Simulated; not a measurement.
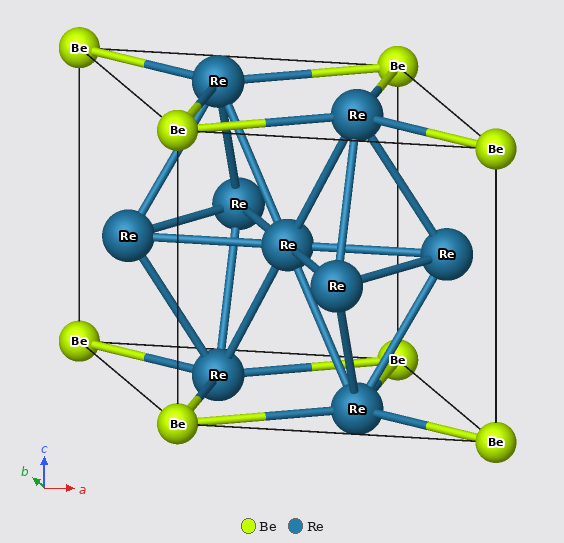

Ball-and-stick representation of a periodic structure, projected slightly off an axis. Lines trace the edges of the conventional unit cell. Cell: a = 4.98 Å, b = 4.98 Å, c = 4.65 Å, α = 90.00°, β = 90.00°, γ = 120.00°.

The initial geometry was a structure type filled with these elements by a generator (whether the compound takes this form wasn't checked). Earlier steps of the study, as a rule a relaxation of our own, may have changed the cell and positions, so they can lie some per cent off the listed ones. An electronic-structure calculation with the program was run on it.

### Give a description of the structure.

The material is BeRe5. It is primitive hexagonal, space group P6/mmm (No. 191). The structure is of the kind named CaCu₅ type. Atoms per cell: 6 (1 Be, 5 Re).

Method used: DFT PBE, scalar-relativistic, plane waves, PAW. It ran with a cutoff energy of 420 eV, a 12×12×8 grid in reciprocal space, Gaussian smearing of 0.1 eV, no spin polarisation.

### What does the calculation say: metal or gapped?

A metal: bands cross the Fermi level.

### Predict the Bader charges.

Be +1.02 e; Re -0.38 to -0.08 e.

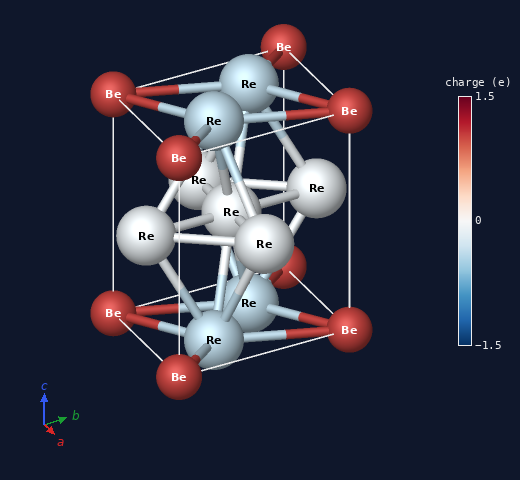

The atoms coloured by those charges. The run's cell of 6 atoms is drawn.

### Can this geometry be taken as optimised?

Yes. All forces vanish to within 0.01 eV/Å. The pressure is 0.0 GPa, close to zero.

Cost: the PBE single point behind this (6 atoms in its input) took 3.8 min (wall time) on one thread of Intel Xeon at 2.5 GHz (Skylake/Cascade Lake), with a peak memory of 0.79 GiB. The command was `dft run input.yaml --threads 1 --pin off --max-ram 2560MiB --backend cpu --events-out ev --progress --plain --runs-dir out`. The host was shared, and the program was a development build.
